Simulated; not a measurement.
**CH$_{4}$GaN: geometry relaxation (part 1 of 2)**

- system: CH$_{4}$GaN
- method: RKS PBE0-D4/def2-TZVP

Figures and captions count atoms from 1; the log counts them from 0 in places.

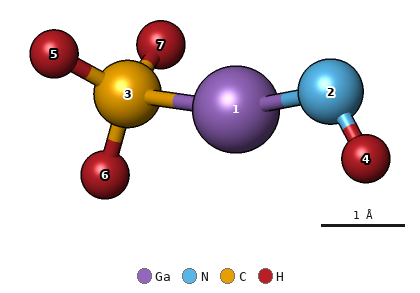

The input geometry (ball-and-stick view, seen at a tilt; atoms are numbered from 1 in the order of the input). Sticks mark near contacts.

Input:
```yaml
crystal:
  periodic: [false, false, false]
  atoms:
    - {symbol: Ga, position_ang: [-0.603664, -1.128077, -0.828736]}
    - {symbol: N, position_ang: [-0.752476, -2.280595, 0.414556]}
    - {symbol: C, position_ang: [-0.272944, 0.428716, -1.920377]}
    - {symbol: H, position_ang: [-1.136528, -3.194351, 0.195748]}
    - {symbol: H, position_ang: [-0.871111, 1.268613, -1.564959]}
    - {symbol: H, position_ang: [-0.540816, 0.216893, -2.956318]}
    - {symbol: H, position_ang: [0.783198, 0.697435, -1.875990]}
basis:
  gaussian: {orbitals: def2-TZVP}
hamiltonian: {xc: pbe0, dispersion: d4}
relax: {f_tol: 0.005, max_steps: 200}
```

Run as:
```bash
dft run in.yaml --threads 8 --pin off --events-out ev --progress --plain --max-ram 19148MiB
```

The program's output:
```
Functional definition: PBE0
  name "PBE0"
  cite "Adamo & Barone, J. Chem. Phys. 110, 6158 (1999) doi:10.1063/1.478522"
  cite "Perdew, Burke & Ernzerhof, Phys. Rev. Lett. 77, 3865 (1996) doi:10.1103/PhysRevLett.77.3865"
  parent pbe
  parameter a = 0.25
  parameter kappa = 0.804
  parameter beta = 0.06672455060314922
  exchange = (1 - a)*pbe_x(kappa = kappa, mu = beta*pi^2/3) + a*exact_x
  correlation = pbe_c(beta = beta)
924 factors; their error is unknown
mean field evaluation 1: about -54943.4984 eV, gradient 8.9e1 eV
mean field evaluation 2: about -54866.6991 eV, gradient 1.6e2 eV
mean field evaluation 4: about -54959.2182 eV, gradient 1.6e1 eV
mean field evaluation 8: about -54959.8329 eV, gradient 1.8e-1 eV
mean field evaluation 16: about -54960.0178 eV, gradient 2.5e-3 eV
mean field -54960.01779761 eV, -2019.7434008243 hartree, gradient 4.5e-5 eV, S^2 0.000000; 0 other end points of the search recorded, 0 dependent functions left out
the calculation of the forces begins
reference -54960.01782446 eV, -2019.7434018107 hartree; 24, 24 occupied and 110, 110 virtual orbitals, 924 factors
relax step   1: F+E_penalty+E_count = -54960.10186710 eV  Δ(F+E_penalty+E_count) = +0.000e0 eV  max|allowed force component| = 1.212e-1 eV/Å  Δτ_max = 0.0000 Å  (29 SCF iters, accepted)
these checks for a lower state are left out or cut short: starts, cluster_reference, orbital_swaps, neighbouring_geometries, increment
924 factors; their error is unknown
mean field -54960.01889680 eV, -2019.7434412186 hartree, gradient 1.9e-5 eV, S^2 0.000000; 0 other end points of the search recorded, 0 dependent functions left out
[... from here on the field's lines of each further geometry are left out, up to the last ...]
relax step   2: F+E_penalty+E_count = -54960.10300766 eV  Δ(F+E_penalty+E_count) = -1.141e-3 eV  max|allowed force component| = 4.305e-2 eV/Å  Δτ_max = 0.0137 Å  (32 SCF iters, accepted)
relax step   3: F+E_penalty+E_count = -54960.10339611 eV  Δ(F+E_penalty+E_count) = -3.885e-4 eV  max|allowed force component| = 3.488e-2 eV/Å  Δτ_max = 0.0122 Å  (33 SCF iters, accepted)
relax step   4: F+E_penalty+E_count = -54960.10357492 eV  Δ(F+E_penalty+E_count) = -1.788e-4 eV  max|allowed force component| = 2.927e-2 eV/Å  Δτ_max = 0.0090 Å  (33 SCF iters, accepted)
relax step   5: F+E_penalty+E_count = -54960.10369552 eV  Δ(F+E_penalty+E_count) = -1.206e-4 eV  max|allowed force component| = 1.103e-2 eV/Å  Δτ_max = 0.0078 Å  (34 SCF iters, accepted)
relax step   6: F+E_penalty+E_count = -54960.10369749 eV  Δ(F+E_penalty+E_count) = -1.966e-6 eV  max|allowed force component| = 6.346e-3 eV/Å  Δτ_max = 0.0020 Å  (33 SCF iters, accepted)
relax step   7: F+E_penalty+E_count = -54960.10370080 eV  Δ(F+E_penalty+E_count) = -3.313e-6 eV  max|allowed force component| = 7.811e-3 eV/Å  Δτ_max = 0.0049 Å  (33 SCF iters, accepted)
relax step   8: F+E_penalty+E_count = -54960.10370363 eV  Δ(F+E_penalty+E_count) = -2.826e-6 eV  max|allowed force component| = 1.252e-2 eV/Å  Δτ_max = 0.0047 Å  (33 SCF iters, accepted)
relax step   9: F+E_penalty+E_count = -54960.10362444 eV  Δ(F+E_penalty+E_count) = +7.919e-5 eV  max|allowed force component| = 9.526e-2 eV/Å  Δτ_max = 0.0324 Å  (32 SCF iters, rejected (line search))
relax step  10: F+E_penalty+E_count = -54960.10370461 eV  Δ(F+E_penalty+E_count) = -9.776e-7 eV  max|allowed force component| = 1.098e-2 eV/Å  Δτ_max = 0.0007 Å  (33 SCF iters, accepted)
relax step  11: F+E_penalty+E_count = -54960.10371326 eV  Δ(F+E_penalty+E_count) = -8.649e-6 eV  max|allowed force component| = 1.081e-3 eV/Å  Δτ_max = 0.0066 Å  (33 SCF iters, accepted)
relax step  12: F+E_penalty+E_count = -54960.08038959 eV  Δ(F+E_penalty+E_count) = +2.332e-2 eV  max|allowed force component| = 9.670e-1 eV/Å  Δτ_max = 0.1464 Å  (38 SCF iters, rejected (line search))
relax step  13: F+E_penalty+E_count = -54960.10310950 eV  Δ(F+E_penalty+E_count) = +6.038e-4 eV  max|allowed force component| = 1.893e-1 eV/Å  Δτ_max = 0.0598 Å  (32 SCF iters, rejected (line search))
relax step  14: F+E_penalty+E_count = -54960.10371359 eV  Δ(F+E_penalty+E_count) = -3.318e-7 eV  max|allowed force component| = 4.668e-2 eV/Å  Δτ_max = 0.0292 Å  (32 SCF iters, accepted)
relax step  15: F+E_penalty+E_count = -54960.10375147 eV  Δ(F+E_penalty+E_count) = -3.788e-5 eV  max|allowed force component| = 1.150e-2 eV/Å  Δτ_max = 0.0010 Å  (34 SCF iters, accepted)
relax step  16: F+E_penalty+E_count = -54960.10379227 eV  Δ(F+E_penalty+E_count) = -4.079e-5 eV  max|allowed force component| = 4.679e-3 eV/Å  Δτ_max = 0.0146 Å  (33 SCF iters, accepted)
relax step  17: F+E_penalty+E_count = -54960.10381637 eV  Δ(F+E_penalty+E_count) = -2.410e-5 eV  max|allowed force component| = 8.207e-3 eV/Å  Δτ_max = 0.0102 Å  (33 SCF iters, accepted)
relax step  18: F+E_penalty+E_count = -54960.10365681 eV  Δ(F+E_penalty+E_count) = +1.596e-4 eV  max|allowed force component| = 1.167e-1 eV/Å  Δτ_max = 0.0414 Å  (32 SCF iters, rejected (line search))
relax step  19: F+E_penalty+E_count = -54960.10382776 eV  Δ(F+E_penalty+E_count) = -1.139e-5 eV  max|allowed force component| = 4.174e-3 eV/Å  Δτ_max = 0.0040 Å  (34 SCF iters, accepted)
relax step  20: F+E_penalty+E_count = -54960.10377175 eV  Δ(F+E_penalty+E_count) = +5.601e-5 eV  max|allowed force component| = 9.158e-2 eV/Å  Δτ_max = 0.0387 Å  (32 SCF iters, rejected (line search))
relax step  21: F+E_penalty+E_count = -54960.10387886 eV  Δ(F+E_penalty+E_count) = -5.110e-5 eV  max|allowed force component| = 9.570e-3 eV/Å  Δτ_max = 0.0189 Å  (32 SCF iters, accepted)
relax step  22: F+E_penalty+E_count = -54960.10383817 eV  Δ(F+E_penalty+E_count) = +4.069e-5 eV  max|allowed force component| = 8.001e-2 eV/Å  Δτ_max = 0.0324 Å  (32 SCF iters, rejected (line search))
relax step  23: F+E_penalty+E_count = -54960.10391747 eV  Δ(F+E_penalty+E_count) = -3.861e-5 eV  max|allowed force component| = 1.754e-2 eV/Å  Δτ_max = 0.0162 Å  (33 SCF iters, accepted)
relax step  24: F+E_penalty+E_count = -54960.10401139 eV  Δ(F+E_penalty+E_count) = -9.392e-5 eV  max|allowed force component| = 2.789e-2 eV/Å  Δτ_max = 0.0239 Å  (31 SCF iters, accepted)
relax step  25: F+E_penalty+E_count = -54960.10395266 eV  Δ(F+E_penalty+E_count) = +5.873e-5 eV  max|allowed force component| = 9.584e-2 eV/Å  Δτ_max = 0.0315 Å  (32 SCF iters, rejected (line search))
relax step  26: F+E_penalty+E_count = -54960.10392405 eV  Δ(F+E_penalty+E_count) = +8.734e-5 eV  max|allowed force component| = 3.609e-2 eV/Å  Δτ_max = 0.0158 Å  (33 SCF iters, rejected (line search))
the calculation of the forces begins
reference -54960.01989305 eV, -2019.7434778301 hartree; 24, 24 occupied and 110, 110 virtual orbitals, 924 factors
relax step  27: F+E_penalty+E_count = -54960.10406117 eV  Δ(F+E_penalty+E_count) = -4.978e-5 eV  max|allowed force component| = 3.767e-3 eV/Å  Δτ_max = 0.0078 Å  (33 SCF iters, accepted)
924 factors; their error is unknown
mean field evaluation 224: about -54960.0199 eV, gradient 2.9e-4 eV
```

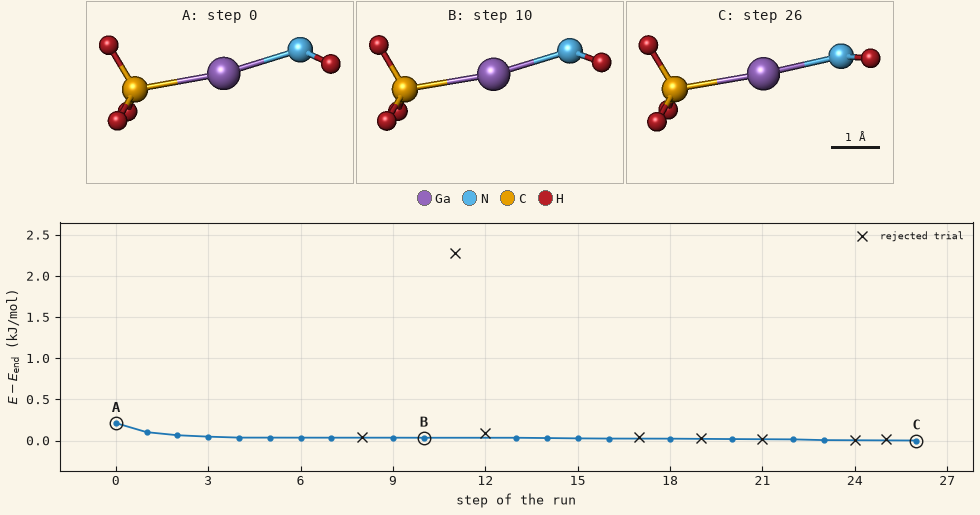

Frames of the relaxation (ball-and-stick view, seen at a tilt) above the curves, on which the letters mark them (the first geometry is step 0 here and step 1 in the log).

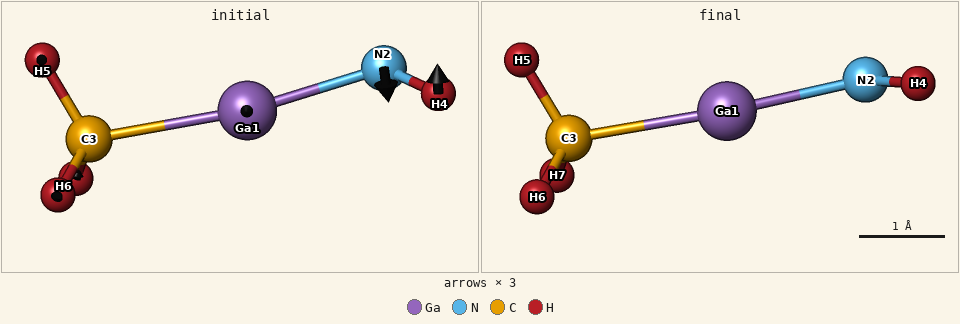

Before (left) and after (right) the relaxation, at one scale (ball-and-stick view, seen at a tilt). The black arrows give the displacements, magnified 3 times. N2 moves most after the best rigid fit: 0.15 Å. Largest moves by element: N 0.15 Å, H 0.12 Å, Ga 0.04 Å, C 0.01 Å. Among the angles that change: N2–Ga1–C3 167.0° → 164.8°. The energy falls by 0.21 kJ/mol in 26 geometry steps. The largest force component goes from 0.12 to 0.0038 eV/Å. The line search rejected the trial steps at points 8, 11, 12, 17, 19, 21, 24, 25 (counted from 0) and went back. (Atoms are counted from 1 in the order of the input.)

```
mean field -54960.01986611 eV, -2019.7434768402 hartree, gradient 1.7e-5 eV, S^2 0.000000; 1 other end points of the search recorded, 0 dependent functions left out
the calculation of the forces begins
reference -54960.01989305 eV, -2019.7434778301 hartree; 24, 24 occupied and 110, 110 virtual orbitals, 924 factors
Total energy: -54960.10408811 eV, -2019.7465719414 hartree
Atom 0 at    -0.630215    -1.138869    -0.853902 Å, force     0.001529     0.002598    -0.000897 eV/Å
Atom 1 at    -0.628732    -2.334195     0.352026 Å, force    -0.001292    -0.003767    -0.002671 eV/Å
Atom 2 at    -0.280699     0.432483    -1.919368 Å, force    -0.001881    -0.002585     0.000819 eV/Å
Atom 3 at    -1.224715    -3.150553     0.267886 Å, force     0.000987     0.003164     0.002212 eV/Å
Atom 4 at    -0.894704     1.267137    -1.579939 Å, force    -0.000499     0.000353    -0.000059 eV/Å
Atom 5 at    -0.507881     0.226954    -2.966047 Å, force     0.000160    -0.000008    -0.000609 eV/Å
Atom 6 at     0.772605     0.705677    -1.836732 Å, force     0.000996     0.000244     0.001205 eV/Å
Dipole moment:    -0.102492     0.502000    -0.664485 e Å
```

Trajectory as extended XYZ (Å, eV, eV/Å), 27 frames, from step=1 to step=27:
```
7
Properties=species:S:1:pos:R:3:forces:R:3 step=1 energy=-54960.10187
Ga   -0.6037   -1.1281   -0.8287   -0.0451  -0.1212   0.0019
N    -0.7525   -2.2806    0.4146    0.0207   0.0888  -0.0559
C    -0.2729    0.4287   -1.9204    0.0215   0.0305   0.0591
H    -1.1365   -3.1944    0.1957    0.0018  -0.0025   0.0120
H    -0.8711    1.2686   -1.5650   -0.0033   0.0099  -0.0121
H    -0.5408    0.2169   -2.9563   -0.0015  -0.0141   0.0105
H     0.7832    0.6974   -1.8760    0.0058   0.0087  -0.0157
7
Properties=species:S:1:pos:R:3:forces:R:3 step=2 energy=-54960.10301
Ga   -0.6089   -1.1352   -0.8392   -0.0093  -0.0308   0.0100
N    -0.7514   -2.2777    0.4121   -0.0007   0.0233  -0.0431
C    -0.2723    0.4295   -1.9183    0.0090   0.0133   0.0241
H    -1.1351   -3.1939    0.2026    0.0048  -0.0013   0.0241
H    -0.8708    1.2697   -1.5640   -0.0034  -0.0039  -0.0029
H    -0.5398    0.2179   -2.9542    0.0001   0.0045  -0.0090
H     0.7840    0.6983   -1.8750   -0.0004  -0.0051  -0.0033
7
Properties=species:S:1:pos:R:3:forces:R:3 step=3 energy=-54960.10340
Ga   -0.6132   -1.1412   -0.8489    0.0056   0.0100   0.0107
N    -0.7501   -2.2751    0.4095   -0.0121  -0.0124  -0.0349
C    -0.2725    0.4294   -1.9187   -0.0012  -0.0010  -0.0050
H    -1.1338   -3.1940    0.2123    0.0077   0.0052   0.0261
H    -0.8714    1.2680   -1.5612   -0.0002  -0.0033   0.0024
H    -0.5375    0.2254   -2.9571    0.0011   0.0048  -0.0024
H     0.7842    0.6961   -1.8719   -0.0010  -0.0033   0.0031
7
Properties=species:S:1:pos:R:3:forces:R:3 step=4 energy=-54960.10358
Ga   -0.6161   -1.1445   -0.8556    0.0074   0.0130   0.0130
N    -0.7494   -2.2738    0.4067   -0.0128  -0.0177  -0.0293
C    -0.2729    0.4293   -1.9201   -0.0040  -0.0058  -0.0116
H    -1.1328   -3.1950    0.2211    0.0078   0.0097   0.0190
H    -0.8716    1.2664   -1.5589    0.0009  -0.0007   0.0020
H    -0.5356    0.2320   -2.9603    0.0013   0.0018   0.0043
H     0.7841    0.6941   -1.8690   -0.0006  -0.0004   0.0027
7
Properties=species:S:1:pos:R:3:forces:R:3 step=5 energy=-54960.10370
Ga   -0.6170   -1.1446   -0.8582    0.0001  -0.0020   0.0050
N    -0.7485   -2.2751    0.4020    0.0035   0.0110  -0.0046
C    -0.2730    0.4299   -1.9208   -0.0005  -0.0021   0.0005
H    -1.1337   -3.1969    0.2287   -0.0032  -0.0076  -0.0007
H    -0.8716    1.2666   -1.5585   -0.0007   0.0012   0.0008
H    -0.5345    0.2344   -2.9615   -0.0005  -0.0008  -0.0014
H     0.7839    0.6943   -1.8677    0.0013   0.0004   0.0005
7
Properties=species:S:1:pos:R:3:forces:R:3 step=6 energy=-54960.10370
Ga   -0.6172   -1.1443   -0.8582   -0.0002  -0.0018   0.0032
N    -0.7467   -2.2756    0.4013    0.0025   0.0063  -0.0014
C    -0.2731    0.4299   -1.9208   -0.0003  -0.0018   0.0010
H    -1.1349   -3.1963    0.2289   -0.0026  -0.0060  -0.0004
H    -0.8720    1.2665   -1.5587   -0.0007   0.0020   0.0001
H    -0.5342    0.2341   -2.9614   -0.0003   0.0001  -0.0023
H     0.7838    0.6943   -1.8671    0.0016   0.0012  -0.0002
7
Properties=species:S:1:pos:R:3:forces:R:3 step=7 energy=-54960.10370
Ga   -0.6172   -1.1440   -0.8579   -0.0013   0.0007  -0.0018
N    -0.7423   -2.2773    0.4000   -0.0016  -0.0078   0.0031
C    -0.2733    0.4300   -1.9206    0.0007   0.0014  -0.0001
H    -1.1386   -3.1952    0.2298    0.0018   0.0045   0.0006
H    -0.8728    1.2666   -1.5596   -0.0008   0.0009   0.0002
H    -0.5334    0.2336   -2.9615   -0.0001  -0.0002  -0.0018
H     0.7834    0.6950   -1.8663    0.0013   0.0004  -0.0002
```

Timing: the PBE0-D4/def2-TZVP relaxation behind this (7 atoms in its input) took 19 s on 8 threads of AMD EPYC 7R43. The host was shared, so the time is rough. The program was a development build.
